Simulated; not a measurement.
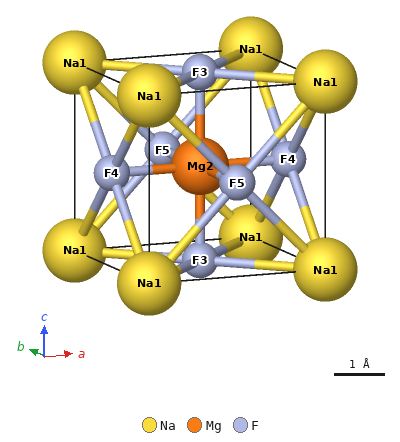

*The structure as given in the input (ball-and-stick view of the cell of the calculation, seen slightly off an axis; atoms are numbered from 1 in the order of the input).*

Geometry relaxation, with input and output: NaMgF$_{3}$

- system: NaMgF$_{3}$ (Pm-3m, 5 atoms in the cell)
- method: DFT, r2SCAN, PAW with the program's default frozen-core files, scalar-relativistic, no spin polarisation

The structure derives from an entry of the Crystallography Open Database. It belongs to a series of runs on one base structure; here: product relaxed, PAW files. Figures and captions count atoms from 1; the log counts them from 0 in places.

## Input
```yaml
crystal:
  lattice:
    - [3.876, 0.0, 0.0]
    - [0.0, 3.876, 0.0]
    - [0.0, 0.0, 3.876]
  atoms:
    - { symbol: Na, position: [0.0, 0.0, 0.0] }
    - { symbol: Mg, position: [0.5, 0.5, 0.5] }
    - { symbol: F, position: [0.5, 0.5, 0.0] }
    - { symbol: F, position: [0.0, 0.5, 0.5] }
    - { symbol: F, position: [0.5, 0.0, 0.5] }
kpoints:
  mp_grid: { grid: [6, 6, 6] }
scf:
  occupations: { method: fermi_dirac, width: 0.02 }
hamiltonian:
  xc: r2scan
  pseudopotentials: { kind: paw }
output:
  forces: true
  stress: true
  eigenvalues: true
relax:
  f_tol: 0.005
  max_steps: 50
  cell: {}
```

Hardware: 2 threads of AMD EPYC (Zen 5), 24 GiB of memory available, shared host.

Command:
```bash
dft run input.yaml --threads 2 --pin off --max-ram 5120MiB --backend cpu --events-out ev --progress --plain --runs-dir out
```

## Output
```
Engine: dft, x86_64-unknown-linux-gnu
Pseudopotentials: kind: paw
Pseudopotential: Na, paw, valence charge 9, recommended cutoff 500 eV (meta_gga), Na.paw
Pseudopotential: Mg, paw, valence charge 10, recommended cutoff 500 eV (meta_gga), Mg.paw
Pseudopotential: F, paw, valence charge 7, recommended cutoff 500 eV (meta_gga), F.paw
Functional definition: r2SCAN
  parameter k0 = 0.174
  parameter k1 = 0.065
  parameter a1 = 4.9479
  exchange = r2scan_x(k0 = k0, k1 = k1, a1 = a1)
  correlation = r2scan_c
Crystal: 5 atoms, lattice volume = 58.231 Å³
Basis set: ecut = 500 eV, 1419 PW (Γ), exchange–correlation on 120×120×120 points (64 copies of the dense FFT grid, shifted against one another)
Bands: 25, of which v1, the nominal top of the filled ones, is band 20 counted from 1 (19 counted from 0)
Symmetry: 48 space group operations
Space group: Pm-3m (ITA 221), of the structure as read, at distance tolerance 3.9e-5 Å
k-points: 20 of 216
Non-local potential: Na, projectors of the file, l = 0: 3, l = 1: 2, l = 2: 1
Non-local potential: Mg, projectors of the file, l = 0: 3, l = 1: 2, l = 2: 1
Non-local potential: F, projectors of the file, l = 0: 2, l = 1: 2, l = 2: 1
PAW form: soft (Blöchl's): semilocal exchange-correlation on the pseudo side does not see the compensation charge
PAW frozen core: Na, regenerated for the run's functional (the file was generated under x = pbe(κ = 0.804, μ = 0.2195149727645171), c = pbe(β = 0.06672455060314922))
PAW frozen core: Mg, regenerated for the run's functional (the file was generated under x = pbe(κ = 0.804, μ = 0.2195149727645171), c = pbe(β = 0.06672455060314922))
PAW frozen core: F, regenerated for the run's functional (the file was generated under x = pbe(κ = 0.804, μ = 0.2195149727645171), c = pbe(β = 0.06672455060314922))
PAW one-centre angular grid: Na, 302 points (default); XC on 339 of its mesh's 2595 points in the sphere
PAW one-centre angular grid: Mg, 302 points (default); XC on 224 Gauss nodes
PAW one-centre angular grid: F, 302 points (default); XC on 160 Gauss nodes
Initial density: superposition of atomic densities (neutral atoms: chi_scale 0, normalization atom), corrected by the library's trained network
Initial wavefunctions: pseudopotential atomic-orbital guess
Functional: x = r2scan, c = r2scan; τ floored in thin density (d = 2e-4 eV/Å³)
SCF iter   1: F=—  HF=-5852.796833 eV  |F-HF|=—  |Δ(HF+E_count)|=         —  Δρ=9.06e-3  dr2=3.07e-2  dr2_τ=1.03e-1  ethr=1.77e-3  ⟨swp⟩=6.2  Hψ=2360  notcnv=0
preconditioner: auto → Resta (q_TF=auto, 2.563 Å⁻¹)  ε∞=2.3  [insulator: Δε(μ)=7.292 eV  Ē_g=23.169 eV  σ=0.020 eV  W_gap=1.00  n_scr=18 (ndim 8)  ℏωp=26.7 eV  f_vac=0.110  D(μ)=0.00/eV (n_scr^D=0)  ε∞_Penn≈2.3]
SCF iter   2: F=—  HF=-5852.898722 eV  |F-HF|=—  |Δ(HF+E_count)|=   1.02e-1  Δρ=3.78e-3  dr2=3.43e-3  dr2_τ=8.53e-4  ethr=7.67e-5  ⟨swp⟩=3.0  Hψ=1194  notcnv=0  defer=20
SCF iter   3: F=—  HF=-5852.898914 eV  |F-HF|=—  |Δ(HF+E_count)|=   1.92e-4  Δρ=1.21e-3  dr2=5.19e-4  dr2_τ=7.11e-5  ethr=8.58e-6  ⟨swp⟩=2.4  Hψ=800  notcnv=0  defer=20
SCF iter   4: F=—  HF=-5852.898871 eV  |F-HF|=—  |Δ(HF+E_count)|=   4.27e-5  Δρ=3.53e-4  dr2=2.57e-5  dr2_τ=5.48e-6  ethr=1.30e-6  ⟨swp⟩=2.2  Hψ=704  notcnv=0  defer=20
SCF iter   5: F=—  HF=-5852.898863 eV  |F-HF|=—  |Δ(HF+E_count)|=   7.80e-6  Δρ=5.66e-5  dr2=8.39e-7  dr2_τ=3.14e-7  ethr=6.41e-8  ⟨swp⟩=2.1  Hψ=754  notcnv=0  defer=20
SCF iter   6: F=-5852.898864 eV  HF=-5852.898864 eV  |F-HF|=3.62e-9  |Δ(HF+E_count)|=   9.04e-7  Δρ=1.07e-5  dr2=1.98e-8  dr2_τ=5.06e-9  ethr=2.50e-10  ⟨swp⟩=8.4  Hψ=2187  notcnv=0
SCF 1 converged in 6 iterations: F = -5852.898864 eV  dr2 = 1.98e-8
  greatest PAW one-centre occupation: 1.000 electrons in one spin orbital (limit 2), on the Na atom at site 0 (counted from 0), in its partial waves of l = 0
relax step   1: F+E_penalty+E_count = -5852.89886398 eV  Δ(F+E_penalty+E_count) = +0.000e0 eV  max|allowed force component| = 1.870e-29 eV/Å  Δτ_max = 0.0000 Å  P = +0.707 GPa  Ω = 58.231 Å³  (6 SCF iters, dr2 threshold 1.00e-7 eV, accepted)
Crystal: 5 atoms, lattice volume = 58.421 Å³
Basis set: ecut = 500 eV, 1503 PW (Γ), exchange–correlation on 120×120×120 points (64 copies of the dense FFT grid, shifted against one another)
Initial density: handed on by an earlier stage of this run
Initial wavefunctions: those handed on with the density
iter 1 solved again at ethr=8.30e-8 eV; its pass at ethr=3.10e-3 eV (dr2=3.32e-5 eV) is discarded
SCF iter   1: F=—  HF=-5852.899115 eV  |F-HF|=—  |Δ(HF+E_count)|=         —  Δρ=2.40e-4  dr2=3.58e-5  dr2_τ=2.28e-4  ethr=8.30e-8  ⟨swp⟩=2.0  Hψ=2472  notcnv=0
preconditioner: auto → Resta (q_TF=auto, 2.561 Å⁻¹)  ε∞=2.4  [insulator: Δε(μ)=7.087 eV  Ē_g=22.876 eV  σ=0.020 eV  W_gap=1.00  n_scr=18 (ndim 8)  ℏωp=26.6 eV  f_vac=0.126  D(μ)=0.00/eV (n_scr^D=0)  ε∞_Penn≈2.4]
SCF iter   2: F=—  HF=-5852.899400 eV  |F-HF|=—  |Δ(HF+E_count)|=   2.85e-4  Δρ=1.37e-4  dr2=1.12e-5  dr2_τ=7.03e-7  ethr=8.30e-8  ⟨swp⟩=2.0  Hψ=980  notcnv=0
SCF iter   3: F=—  HF=-5852.899397 eV  |F-HF|=—  |Δ(HF+E_count)|=   2.51e-6  Δρ=3.48e-5  dr2=5.37e-7  dr2_τ=2.63e-8  ethr=2.80e-8  ⟨swp⟩=2.5  Hψ=894  notcnv=0
SCF iter   4: F=-5852.899397 eV  HF=-5852.899397 eV  |F-HF|=2.87e-8  |Δ(HF+E_count)|=   1.08e-7  Δρ=1.38e-5  dr2=7.48e-8  dr2_τ=1.00e-8  ethr=1.25e-9  ⟨swp⟩=5.0  Hψ=2095  notcnv=0
SCF 2 converged in 4 iterations: F = -5852.899397 eV  dr2 = 7.48e-8
relax step   2: F+E_penalty+E_count = -5852.89939720 eV  Δ(F+E_penalty+E_count) = -5.332e-4 eV  max|allowed force component| = 2.705e-30 eV/Å  Δτ_max = 0.0000 Å  P = +0.445 GPa  Ω = 58.421 Å³  energy of the carried Pulay correction = -1.511e-4 eV  (4 SCF iters, dr2 threshold 5.00e-7 eV, accepted)
Crystal: 5 atoms, lattice volume = 58.746 Å³
iter 1 solved again at ethr=2.42e-7 eV; its pass at ethr=3.10e-3 eV (dr2=9.69e-5 eV) is discarded
SCF iter   1: F=—  HF=-5852.898773 eV  |F-HF|=—  |Δ(HF+E_count)|=         —  Δρ=4.13e-4  dr2=1.07e-4  dr2_τ=6.60e-4  ethr=2.42e-7  ⟨swp⟩=2.0  Hψ=2535  notcnv=0
preconditioner: auto → Resta (q_TF=auto, 2.559 Å⁻¹)  ε∞=2.4  [insulator: Δε(μ)=7.055 eV  Ē_g=22.817 eV  σ=0.020 eV  W_gap=1.00  n_scr=18 (ndim 8)  ℏωp=26.5 eV  f_vac=0.130  D(μ)=0.00/eV (n_scr^D=0)  ε∞_Penn≈2.4]
SCF iter   2: F=—  HF=-5852.899601 eV  |F-HF|=—  |Δ(HF+E_count)|=   8.28e-4  Δρ=2.33e-4  dr2=3.33e-5  dr2_τ=2.07e-6  ethr=2.42e-7  ⟨swp⟩=2.0  Hψ=980  notcnv=0
SCF iter   3: F=—  HF=-5852.899594 eV  |F-HF|=—  |Δ(HF+E_count)|=   7.83e-6  Δρ=5.74e-5  dr2=1.53e-6  dr2_τ=6.97e-8  ethr=8.32e-8  ⟨swp⟩=2.5  Hψ=894  notcnv=0
SCF iter   4: F=-5852.899594 eV  HF=-5852.899594 eV  |F-HF|=1.02e-7  |Δ(HF+E_count)|=   3.60e-7  Δρ=2.37e-5  dr2=2.20e-7  dr2_τ=2.79e-8  ethr=1.24e-9  ⟨swp⟩=5.8  Hψ=2197  notcnv=0
SCF 3 converged in 4 iterations: F = -5852.899594 eV  dr2 = 2.20e-7
relax step   3: F+E_penalty+E_count = -5852.89959380 eV  Δ(F+E_penalty+E_count) = -1.966e-4 eV  max|allowed force component| = 1.370e-29 eV/Å  Δτ_max = 0.0000 Å  P = +0.005 GPa  Ω = 58.746 Å³  energy of the carried Pulay correction = -4.072e-4 eV  (4 SCF iters, dr2 threshold 4.94e-7 eV, accepted)
Initial wavefunctions: pseudopotential atomic-orbital guess (no wavefunctions were taken with the density)
iter 1 solved again at ethr=2.11e-8 eV; its pass at ethr=3.10e-3 eV (dr2=8.44e-6 eV) is discarded
SCF iter   1: F=—  HF=-5852.899975 eV  |F-HF|=—  |Δ(HF+E_count)|=         —  Δρ=1.97e-4  dr2=7.30e-7  dr2_τ=2.46e-7  ethr=2.11e-8  ⟨swp⟩=4.2  Hψ=3876  notcnv=0
preconditioner: auto → Resta (q_TF=auto, 2.559 Å⁻¹)  ε∞=2.4  [insulator: Δε(μ)=7.066 eV  Ē_g=22.838 eV  σ=0.020 eV  W_gap=1.00  n_scr=18 (ndim 8)  ℏωp=26.5 eV  f_vac=0.130  D(μ)=0.00/eV (n_scr^D=0)  ε∞_Penn≈2.4]
SCF iter   2: F=—  HF=-5852.899987 eV  |F-HF|=—  |Δ(HF+E_count)|=   1.15e-5  Δρ=9.82e-5  dr2=1.47e-7  dr2_τ=5.15e-6  ethr=1.83e-9  ⟨swp⟩=2.0  Hψ=880  notcnv=0
SCF iter   3: F=—  HF=-5852.899963 eV  |F-HF|=—  |Δ(HF+E_count)|=   2.42e-5  Δρ=2.56e-5  dr2=1.83e-8  dr2_τ=3.34e-7  ethr=3.68e-10  ⟨swp⟩=2.0  Hψ=800  notcnv=0
SCF iter   4: F=—  HF=-5852.899960 eV  |F-HF|=—  |Δ(HF+E_count)|=   2.14e-6  Δρ=1.52e-6  dr2=4.17e-10  dr2_τ=8.11e-10  ethr=4.58e-11  ⟨swp⟩=2.0  Hψ=800  notcnv=0
SCF iter   5: F=-5852.899960 eV  HF=-5852.899960 eV  |F-HF|=1.73e-11  |Δ(HF+E_count)|=   5.49e-9  Δρ=1.96e-7  dr2=2.25e-11  dr2_τ=4.98e-12  ethr=1.00e-12  ⟨swp⟩=4.3  Hψ=1712  notcnv=0
SCF 4 converged in 5 iterations: F = -5852.899960 eV  dr2 = 2.25e-11
relax step   4: F+E_penalty+E_count = -5852.89996038 eV  Δ(F+E_penalty+E_count) = -3.666e-4 eV  max|allowed force component| = 1.591e-29 eV/Å  Δτ_max = 0.0000 Å  P = -0.004 GPa  Ω = 58.746 Å³  stress off target by 3.51e-3 GPa  SCF on the basis re-selected at this cell (its energy is not comparable with the rows above)  (5 SCF iters)
```

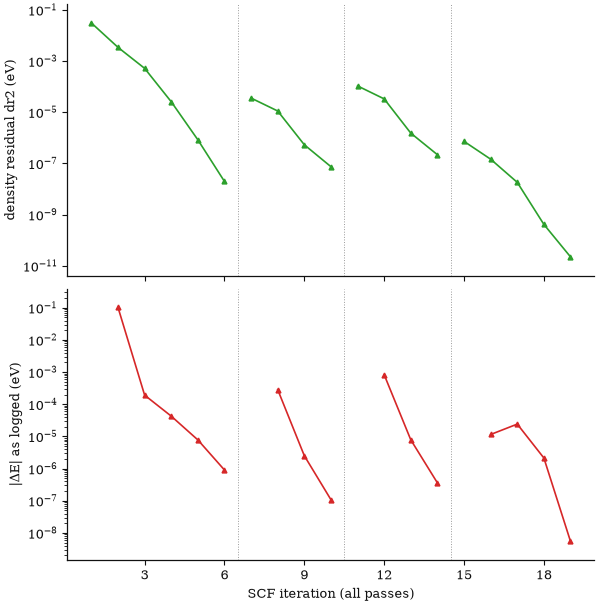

*Convergence of the self-consistent field: density residual dr2 and size of the energy change against the SCF iteration. The dotted lines part the SCF passes of the relaxation: geometry steps, rejected trials and re-solves on a re-selected basis.*

The passes take 6, 4, 4 and 5 iterations.

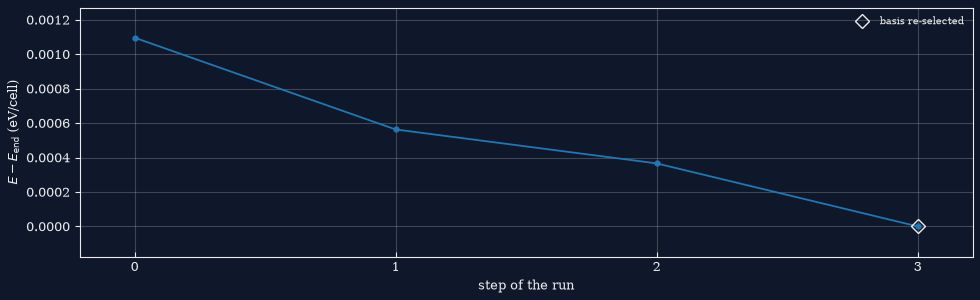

*Progress of the relaxation, step by step (the first geometry is step 0 here and step 1 in the log).*

No atom moves by more than 0.005 Å relative to the cell. The energy falls by 0.7 meV per cell of the calculation in 2 geometry steps. All forces vanish by symmetry, so only the cell relaxes. Pressure: 0.71 GPa at the start and 0.00 GPa at the end. A last SCF at the same geometry on a re-selected plane-wave basis shifts the energy by −0.4 meV per cell of the calculation.

```
basis re-selected at this cell: Δ(F+E_penalty+E_count) = -3.666e-4 eV, ΔP = -0.009 GPa vs the last step (what re-selecting the basis moved, of the pressure what is left beyond the Pulay correction that the steps carried, after the strain that the cell walked since its last selection, with what the two solves' SCF thresholds leave and, on support functions, any second-order correction that the steps lacked; it is no measure of the basis error at this ecutwfc). This SCF's stress stands 3.51e-3 GPa from its target on what of the cell is left free (relax.cell.stress_tol is 5.00e-2 GPa) and its largest allowed force component is 1.59e-29 eV/Å (relax.f_tol is 5.00e-3 eV/Å): within both
SCF converged after 5 iterations
Free energy (F): -5852.899960 eV
Harris-Foulkes:  -5852.899960 eV  (|F-HF|=1.73e-11)
Internal energy: -5852.899960 eV  (E = F + TS)
E sigma→0 (E₀):  -5852.899960 eV
Fermi energy:    4.872756 eV
--- Per-component energies (eV) ---
  E_band       = -696.658074
  E_kinetic    = 827.254645
  E_local      = -4446.747945  (includes V_loc(G=0)·N_el)
  E_nonlocal   = 429.458012
  E_hartree    = 1606.127882
  E_xc         = -305.043411
  E_vxc        = -448.886920  (∫ρ·V_xc dr)
  E_paw        = -1173.215654  (= ΣΔE_a)
  E_vpaw       = -304.091051  (= ΣTr[D̂ρ^β])
  E_aug_tail   = 0.003218  (compensation charges beyond the density's cutoff)
  E_vtau       = 34.096170  (kinetic-family band-sum trace: ∫τ·v_τ [+ j·A + Jᵃ·Aᵃ] dr)
  E_ewald      = -2790.590057
  E_core_change = -0.146650  (= ΣΔE_core)
  E_smearing   = -0.000000  (= −TS)
  E_closure    = -0.000000  (closes the sum)
  Σ components = -5852.899960   (vs F -5852.899960, Δ=0.00e0)
--- Forces (eV/Å), atoms counted from 1 ---
  atom   1  Na     0.00000000    -0.00000000    -0.00000000
  atom   2  Mg    -0.00000000    -0.00000000     0.00000000
  atom   3  F     -0.00000000     0.00000000     0.00000000
  atom   4  F      0.00000000    -0.00000000     0.00000000
  atom   5  F      0.00000000    -0.00000000     0.00000000
  max |Σ_I F_I| component: 1.44e-29 eV/Å
--- Stress (GPa, compression-positive) ---
       -0.003507       0.000000      -0.000000
        0.000000      -0.003507      -0.000000
       -0.000000      -0.000000      -0.003507
  P = ⅓ Tr σ = -0.0035 GPa (-0.035 kbar)
--- Band table (eV; the first three rows and the last of 20) ---
  k-point 0: bands = ["-71.4606", "-48.9189", "-36.5872", "-36.5872", "-36.5872", "-20.2256", "-19.4117", "-19.4117", "-19.3203", "-19.3203", "-19.3203", "-1.4206", "-1.4206", "-1.4206", "0.6170", "0.6170", "0.6170", "0.8622", "0.8622", "0.8622", "8.3791", "15.8943", "15.8943", "16.5399", "18.3845"]
  k-point 1: bands = ["-71.4606", "-48.9188", "-36.5903", "-36.5872", "-36.5872", "-20.1855", "-19.4771", "-19.4094", "-19.3199", "-19.3199", "-19.2763", "-1.3717", "-1.3475", "-1.3475", "0.5519", "0.5519", "0.5641", "0.5821", "0.8199", "0.8199", "8.8486", "15.0174", "16.2420", "16.7615", "18.0911"]
  k-point 2: bands = ["-71.4605", "-48.9186", "-36.5965", "-36.5870", "-36.5870", "-20.0973", "-19.5644", "-19.4050", "-19.3191", "-19.3191", "-19.2397", "-1.1930", "-1.1731", "-1.1731", "-0.0229", "0.3491", "0.3491", "0.4603", "0.7806", "0.7806", "10.0443", "13.3899", "17.0342", "17.5294", "17.7659"]
  k-point 19: bands = ["-71.4604", "-48.9180", "-36.5989", "-36.5989", "-36.5989", "-19.5798", "-19.5798", "-19.5798", "-19.3300", "-19.3300", "-19.3300", "-2.7491", "-1.0516", "-1.0516", "-1.0516", "0.1261", "0.1261", "1.3135", "1.3135", "1.3135", "12.9479", "15.6151", "15.6151", "15.6151", "15.8137"]
--- Relaxed structure (3 steps of the walk, 3 accepted, 1 SCFs on fresh bases) ---
  F+E_penalty+E_count = -5852.89996038 eV   max|allowed force component| = 1.591e-29 eV/Å   (the final SCF, on the basis selected at the relaxed cell)
  cell:  # Å, volume = 58.7465 Å³
    - [3.8874126652845518, 2.5704143137980684e-34, 4.81482486096809e-35]
    - [2.5704143137980684e-34, 3.8874126652845518, 8.024708101613482e-36]
    - [4.81482486096809e-35, 8.024708101613482e-36, 3.8874126652845518]
  atoms:
    - { symbol: Na, position: [6.469869148050077e-36, -3.898096161669549e-37, 2.3291528933680816e-37] }
    - { symbol: Mg, position: [0.5, 0.5, 0.5] }
    - { symbol: F, position: [0.5, 0.5, -9.05781680919538e-38] }
    - { symbol: F, position: [-2.3291528932304354e-36, 0.5, 0.5] }
    - { symbol: F, position: [0.5, 4.593607095263545e-37, 0.5] }
```

## Trajectory as extended XYZ (Å, eV, eV/Å), 4 frames, from step=1 to step=4
```
5
Lattice="3.8760 0.0000 0.0000 0.0000 3.8760 0.0000 0.0000 0.0000 3.8760" Properties=species:S:1:pos:R:3:forces:R:3 step=1 energy=-5852.89886 pressure_GPa=0.71
Na    0.0000    0.0000    0.0000    0.0000   0.0000   0.0000
Mg    1.9380    1.9380    1.9380    0.0000   0.0000   0.0000
F     1.9380    1.9380    0.0000    0.0000   0.0000   0.0000
F     0.0000    1.9380    1.9380    0.0000   0.0000   0.0000
F     1.9380    0.0000    1.9380    0.0000   0.0000   0.0000
5
Lattice="3.8802 0.0000 0.0000 0.0000 3.8802 0.0000 0.0000 0.0000 3.8802" Properties=species:S:1:pos:R:3:forces:R:3 step=2 energy=-5852.89940 pressure_GPa=0.44
Na    0.0000    0.0000    0.0000    0.0000   0.0000   0.0000
Mg    1.9401    1.9401    1.9401    0.0000   0.0000   0.0000
F     1.9401    1.9401    0.0000    0.0000   0.0000   0.0000
F     0.0000    1.9401    1.9401    0.0000   0.0000   0.0000
F     1.9401    0.0000    1.9401    0.0000   0.0000   0.0000
5
Lattice="3.8874 0.0000 0.0000 0.0000 3.8874 0.0000 0.0000 0.0000 3.8874" Properties=species:S:1:pos:R:3:forces:R:3 step=3 energy=-5852.89959 pressure_GPa=0.01
Na    0.0000    0.0000    0.0000    0.0000   0.0000   0.0000
Mg    1.9437    1.9437    1.9437    0.0000   0.0000   0.0000
F     1.9437    1.9437    0.0000    0.0000   0.0000   0.0000
F     0.0000    1.9437    1.9437    0.0000   0.0000   0.0000
F     1.9437    0.0000    1.9437    0.0000   0.0000   0.0000
5
Lattice="3.8874 0.0000 0.0000 0.0000 3.8874 0.0000 0.0000 0.0000 3.8874" Properties=species:S:1:pos:R:3:forces:R:3 step=4 energy=-5852.89996 pressure_GPa=-0.00
Na    0.0000    0.0000    0.0000    0.0000   0.0000   0.0000
Mg    1.9437    1.9437    1.9437    0.0000   0.0000   0.0000
F     1.9437    1.9437    0.0000    0.0000   0.0000   0.0000
F     0.0000    1.9437    1.9437    0.0000   0.0000   0.0000
F     1.9437    0.0000    1.9437    0.0000   0.0000   0.0000
```

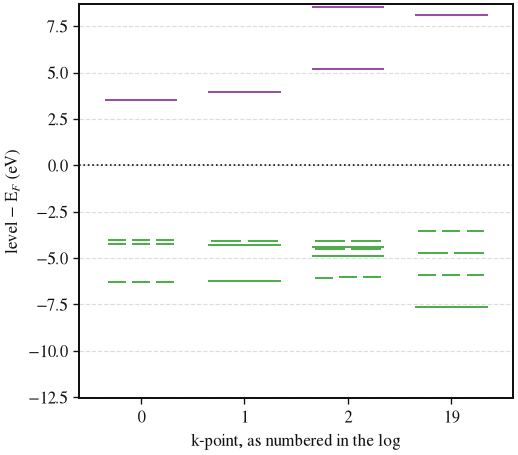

*Kohn–Sham levels near the Fermi level (dotted) at the few k-points that the log prints; levels within 0.02 eV of each other stand side by side.*

Among these points the highest filled and lowest empty levels are 7.07 eV apart, which is the gap on the mesh.

## Results in brief

| quantity | value |
| --- | --- |
| outcome | converged |
| space group (tolerance 0.01 Å) | Pm-3m (221) |
| electrons treated | 40 |
| free energy | −5852.9000 eV |
| Fermi energy | 4.873 eV |
| gap on the k-point mesh | 7.07 eV |
| pressure | 0.00 GPa |
| final volume | 58.75 Å³ |
| largest force (length of the vector) at the end | under 0.001 eV/Å |
| final cell | a = 3.887 Å, b = 3.887 Å, c = 3.887 Å, α = 90.00°, β = 90.00°, γ = 90.00° |
| wall time | 3.1 s (CPU time 5.9 s) |
| peak memory | 0.51 GiB |
